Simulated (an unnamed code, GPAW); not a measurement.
# ZrO2: muon and muonium states

Wanted: stable muon positions in ZrO2, their energies and their couplings to electrons and nuclei. The muon is a hydrogen atom in the runs.

Method: DFT, PBE, plane-wave PAW, PAW set soft_1, spin-polarised where the cell is neutral, scalar-relativistic, in the unnamed code.

The database entry behind the starting cell differs from later determinations by our own check (about 0.5 % short), so it need not match the best structure at ambient conditions.

## Step 1: The structure

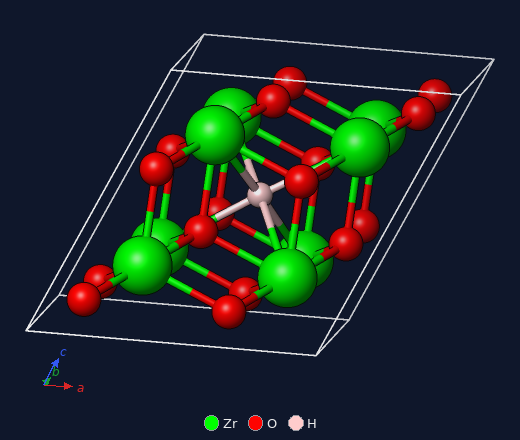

The starting structure, seen from a free direction (zirconium green, oxygen red, hydrogen pink).

The cell holds 25 atoms: 8 Zr, 16 O and 1 H. Its edges and angles: a = 7.170 Å, b = 7.170 Å, c = 7.170 Å, α = 60.0°, β = 60.0°, γ = 60.0°. It derives from ZrO2 (Cubic zirconia). Nearest the centre at fractional (0.248, 0.234, 0.762): H25 at 0.00 Å, O15 at 2.10 Å, O17 at 2.13 Å, O19 at 2.16 Å, O12 at 2.19 Å, O20 at 2.21 Å, O11 at 2.23 Å, O9 at 2.27 Å. The cell carries charge +1.

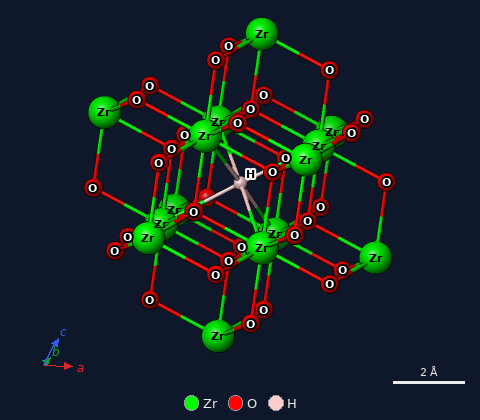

The atoms within 5 Å of the centre.

## Step 2: Start at (0.248, 0.234, 0.762), cell charge +1

The muon is put into a void, 2.10 Å from the nearest atom. The cell has one electron fewer, as for a bare positive muon.

The input, input.yaml:

```yaml
crystal:
  lattice:
    - [5.07, 5.07, 0.0]
    - [0.0, 5.07, 5.07]
    - [5.07, 0.0, 5.07]
  atoms:
    - { symbol: Zr, position: [0.0, 0.0, 0.0] }
    - { symbol: Zr, position: [0.5, 0.0, 0.0] }
    - { symbol: Zr, position: [0.0, 0.0, 0.5] }
    - { symbol: Zr, position: [0.5, 0.0, 0.5] }
    - { symbol: Zr, position: [0.0, 0.5, 0.0] }
    - { symbol: Zr, position: [0.5, 0.5, 0.0] }
    - { symbol: Zr, position: [0.0, 0.5, 0.5] }
    - { symbol: Zr, position: [0.5, 0.5, 0.5] }
    - { symbol: O, position: [0.375, 0.375, 0.375] }
    - { symbol: O, position: [0.875, 0.375, 0.375] }
    - { symbol: O, position: [0.375, 0.375, 0.875] }
    - { symbol: O, position: [0.875, 0.375, 0.875] }
    - { symbol: O, position: [0.375, 0.875, 0.375] }
    - { symbol: O, position: [0.875, 0.875, 0.375] }
    - { symbol: O, position: [0.375, 0.875, 0.875] }
    - { symbol: O, position: [0.875, 0.875, 0.875] }
    - { symbol: O, position: [0.125, 0.125, 0.125] }
    - { symbol: O, position: [0.625, 0.125, 0.125] }
    - { symbol: O, position: [0.125, 0.125, 0.625] }
    - { symbol: O, position: [0.625, 0.125, 0.625] }
    - { symbol: O, position: [0.125, 0.625, 0.125] }
    - { symbol: O, position: [0.625, 0.625, 0.125] }
    - { symbol: O, position: [0.125, 0.625, 0.625] }
    - { symbol: O, position: [0.625, 0.625, 0.625] }
    - { symbol: H, position: [0.24796, 0.23416, 0.7619] }
total_charge: 1
kpoints:
  mp_grid: { grid: [2, 2, 2] }
scf:
  lower_state_search: "off"
  occupations: { method: fermi_dirac, width: 0.02 }
hamiltonian:
  xc: pbe
  pseudopotentials: { kind: paw, paw: { folder: soft_1 } }
output:
  forces: true
# [... lines on directions and stored grids left out ...]
relax:
  f_tol: 0.03
  max_steps: 35
```

Command:

```sh
dft run input.yaml --threads 4 --pin off --max-ram 8192MiB --backend cpu --events-out ev --progress --plain --runs-dir out
```

Numbers of over 12 decimals in the logs are rounded to 6 here.

Output:

```text
Engine: dft, aarch64-unknown-linux-gnu
Pseudopotentials: kind: paw
Pseudopotential: Zr, paw, valence charge 12, recommended cutoff 420 eV (normal), soft_1/Zr.paw
Pseudopotential: O, paw, valence charge 6, recommended cutoff 420 eV (normal), soft_1/O.paw
Pseudopotential: H, paw, valence charge 1, recommended cutoff 420 eV (normal), soft_1/H.paw
Functional definition: PBE
  parameter kappa = 0.804
  parameter beta = 0.066725
  exchange = pbe_x(kappa = kappa, mu = beta*pi^2/3)
  correlation = pbe_c(beta = beta)
Crystal: 25 atoms, lattice volume = 260.648 Å³
Basis set: ecut = 420 eV, 5029 PW (Γ), exchange–correlation on 96×96×96 points (8 copies of the dense FFT grid, shifted against one another)
Bands: 121, of which v1, the nominal top of the filled ones, is band 96 counted from 1 (95 counted from 0)
Symmetry: 1 space group operations
Space group: P1 (ITA 1), of the structure as read, at distance tolerance 6.4e-5 Å
k-points: 8
Non-local potential: Zr, projectors of the file, l = 0: 3, l = 1: 2, l = 2: 2, l = 3: 1
Non-local potential: O, projectors of the file, l = 0: 2, l = 1: 2, l = 2: 1
Non-local potential: H, projectors of the file, l = 0: 2, l = 1: 1
PAW form: soft (Blöchl's): semilocal exchange-correlation on the pseudo side does not see the compensation charge
PAW one-centre angular grid: Zr, 590 points (default); XC on 64 Gauss nodes
PAW one-centre angular grid: O, 110 points (default); XC on 64 Gauss nodes
PAW one-centre angular grid: H, 110 points (default); XC on 64 Gauss nodes
Initial density: superposition of atomic densities (chi_scale 0.1, normalization cell, long waves kept (reshape's long-wave potential 0.01 eV rms))
Initial wavefunctions: pseudopotential atomic-orbital guess
Functional: x = pbe(κ = 0.804, μ = 0.219515), c = pbe(β = 0.066725)
SCF iter   1: F=—  HF=-42618.408030 eV  |F-HF|=—  |Δ(HF+E_count)|=         —  Δρ=6.87e-2  dr2=1.26e1  ethr=3.10e-3  ⟨swp⟩=5.9  Hψ=3459  notcnv=0  defer=39
preconditioner: auto → Resta (q_TF=auto, 2.593 Å⁻¹)  ε∞=4.3  [insulator: Δε(μ)=1.681 eV  Ē_g=16.856 eV  σ=0.020 eV  W_gap=1.00  n_scr=64 (ndim 8)  ℏωp=30.5 eV  f_vac=0.000  D(μ)=0.00/eV (n_scr^D=0)  ε∞_Penn≈4.3]
SCF iter   2: F=—  HF=-42616.590925 eV  |F-HF|=—  |Δ(HF+E_count)|=    1.82e0  Δρ=3.62e-2  dr2=2.48e0  ethr=3.10e-3  ⟨swp⟩=2.0  Hψ=1648  notcnv=0  defer=142
SCF iter   3: F=—  HF=-42616.417735 eV  |F-HF|=—  |Δ(HF+E_count)|=   1.73e-1  Δρ=1.45e-2  dr2=5.62e-1  ethr=1.29e-3  ⟨swp⟩=2.0  Hψ=1207  notcnv=0  defer=125
SCF iter   4: F=—  HF=-42616.450228 eV  |F-HF|=—  |Δ(HF+E_count)|=   3.25e-2  Δρ=3.42e-3  dr2=3.74e-2  ethr=2.93e-4  ⟨swp⟩=2.5  Hψ=1310  notcnv=0  defer=125
[...]
NSCF: frozen V_eff on 8 k-points
[...]
SCF converged after 6 iterations
Free energy (F): -42619.833598 eV
Harris-Foulkes:  -42619.833598 eV  (|F-HF|=7.48e-9)
Internal energy: -42619.833598 eV  (E = F + TS)
E sigma→0 (E₀):  -42619.833598 eV
Fermi energy:    13.980752 eV
[...]
--- Forces (eV/Å), atoms counted from 1 ---
  atom   1  Zr    -0.00173221     0.00363840     0.00172714
  atom   2  Zr    -0.00386013     0.00179492     0.00216726
  atom   3  Zr     0.00057643    -0.00049777    -0.00077420
  atom   4  Zr    -0.00192449     0.00186147     0.00391796
  atom   5  Zr    -0.00073603     0.00082222    -0.01093899
  atom   6  Zr    -0.00113028     0.00082308     0.00155450
  atom   7  Zr     0.01106051     0.00103325     0.00069102
  atom   8  Zr    -0.00101142    -0.01117217     0.00073463
[...]
atom  22  O     -0.00065107    -0.00249916    -0.00300227
  atom  23  O      0.00339394    -0.00352560    -0.00330504
  atom  24  O      0.00293554    -0.00243074     0.00065450
  atom  25  H      0.00481173    -0.00527423    -0.00483963
  max |Σ_I F_I| component: 5.41e-5 eV/Å
--- Band table (eV; the first three rows and the last of 8) ---
  k-point 0: bands = [... 92 lower, 11.4902, 11.6463, 11.7701, 11.7712, 16.1152, 16.1154, 16.3292, 16.3298, ... 21 higher]
  k-point 1: bands = [... 92 lower, 11.2975, 11.3542, 11.4094, 11.6615, 16.2713, 16.3234, 16.3301, 16.4784, ... 21 higher]
  k-point 2: bands = [... 92 lower, 11.2206, 11.3847, 11.4208, 11.4217, 16.3277, 16.3278, 16.4943, 16.4956, ... 21 higher]
  k-point 7: bands = [... 92 lower, 11.2976, 11.3542, 11.4095, 11.6615, 16.2713, 16.3233, 16.3301, 16.4784, ... 21 higher]
--- Relaxed structure (13 steps of the walk, 12 accepted, 0 SCFs on fresh bases) ---
  F+E_penalty+E_count = -42619.83359767 eV   max|allowed force component| = 1.117e-2 eV/Å
  atoms:
    - { symbol: Zr, position: [-0.014362, -0.00597304, 0.010291] }
    - { symbol: Zr, position: [0.509821, -0.00603879, 0.010342] }
    - { symbol: Zr, position: [0.00128598, -0.00471479, 0.501834] }
    - { symbol: Zr, position: [0.509809, -0.00603245, 0.486114] }
    - { symbol: Zr, position: [0.00201074, 0.496180, -0.000494943] }
    - { symbol: Zr, position: [0.504389, 0.486004, 0.00491957] }
    - { symbol: Zr, position: [0.00201158, 0.496180, 0.502539] }
    - { symbol: Zr, position: [0.498976, 0.496210, 0.502528] }
    - { symbol: O, position: [0.365413, 0.359212, 0.409484] }
    - { symbol: O, position: [0.853084, 0.440162, 0.353499] }
    - { symbol: O, position: [0.365421, 0.359203, 0.866132] }
    - { symbol: O, position: [0.908810, 0.359445, 0.865984] }
    - { symbol: O, position: [0.410504, 0.860020, 0.364851] }
    - { symbol: O, position: [0.864287, 0.859803, 0.364975] }
    - { symbol: O, position: [0.339932, 0.979624, 0.840343] }
    - { symbol: O, position: [0.864287, 0.859811, 0.911169] }
[...]
- { symbol: O, position: [0.163653, 0.633396, 0.101591] }
    - { symbol: O, position: [0.600984, 0.633236, 0.101851] }
    - { symbol: O, position: [0.117543, 0.646846, 0.617929] }
    - { symbol: O, position: [0.600968, 0.633244, 0.664166] }
    - { symbol: H, position: [0.283668, 0.148758, 0.783910] }
```

Elapsed: 93 s, on 4 threads of Arm Neoverse N1, shared host; peak memory 0.99 GiB.

Step by step:

```
step  energy less that of the first step (eV)  largest force component (eV/Å)
   1                                   0.0000                          1.1267
   2                                  -0.2030                          0.7903
   3                                  -0.4421                          0.9263
   4                                  -0.8785                          1.5731
   5                                  -1.6147                          2.0618
   6                                  -2.2575                          2.1106
   7                                  -1.9436                          6.6374
   8                                  -2.6843                          0.7009
   9                                  -2.9445                          1.0270
  10                                  -3.2175                          0.9940
  11                                  -3.3546                          0.1512
  12                                  -3.3623                          0.0348
  13                                  -3.3626                          0.0112
```

Relaxation step 7 was tried and not accepted.

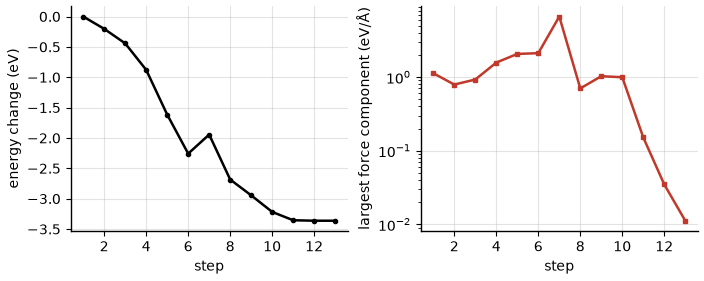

Energy and largest force along the relaxation.

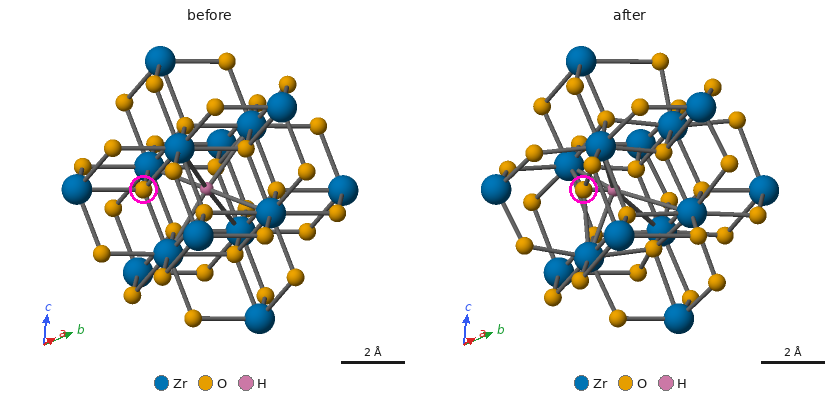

Before and after: the atoms that start within 5 Å of the centre. O15, which moves most, is ringed if it is among them.

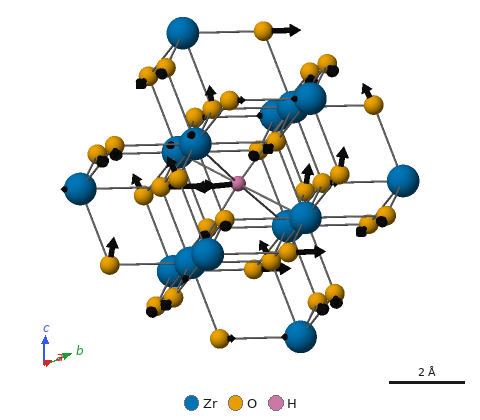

Displacements in the relaxation near the centre, exaggerated; the longest in the cell stands for 0.61 Å.

The atoms that moved most (Å):

```
atom      dx      dy      dz  length
 O15  -0.354   0.353   0.355   0.613
 H25   0.293  -0.252  -0.321   0.502
 O10  -0.220   0.219   0.221   0.381
 O24   0.077  -0.080   0.240   0.265
 O22  -0.239  -0.080  -0.076   0.263
 O21   0.077   0.239  -0.076   0.262
 O16   0.129  -0.131   0.106   0.213
 O14  -0.105  -0.131  -0.128   0.211
```

The relaxed structure:

```
Zr O H
1.0
     5.07000    5.07000    0.00000
     0.00000    5.07000    5.07000
     5.07000    0.00000    5.07000
Zr O H
8 16 1
Direct
  0.98564 0.99403 0.01029
  0.50982 0.99396 0.01034
  0.00129 0.99529 0.50183
  0.50981 0.99397 0.48611
  0.00201 0.49618 0.99951
  0.50439 0.48600 0.00492
  0.00201 0.49618 0.50254
  0.49898 0.49621 0.50253
  0.36541 0.35921 0.40948
  0.85308 0.44016 0.35350
  0.36542 0.35920 0.86613
  0.90881 0.35944 0.86598
  0.41050 0.86002 0.36485
  0.86429 0.85980 0.36497
  0.33993 0.97962 0.84034
  0.86429 0.85981 0.91117
  0.10908 0.12223 0.15893
  0.61889 0.14273 0.11931
  0.10910 0.12222 0.60999
  0.65840 0.12241 0.60971
  0.16365 0.63340 0.10159
  0.60098 0.63324 0.10185
  0.11754 0.64685 0.61793
  0.60097 0.63324 0.66417
  0.28367 0.14876 0.78391
```

Nearest to the muon at the end: O 0.99 Å, O 2.26 Å, O 2.26 Å, O 2.26 Å, O 2.28 Å, O 2.28 Å. The second moment of the nuclear dipoles gives a zero-field width Δ of 0.033 μs⁻¹, carried by rare isotopes, so the decay isn't the Gaussian Kubo-Toyabe form.

(Continued in part 2 of 3.)

[Logs are printed without paths, hosts, clocks, repeated set-up lines and the standing remarks that a program may print on its own settings, such as how far it seeks lower states.]

[Hosts, paths, dates, database ids (printed as entryN), source tags and the programs' standing remarks are cut or masked in the printed files.]
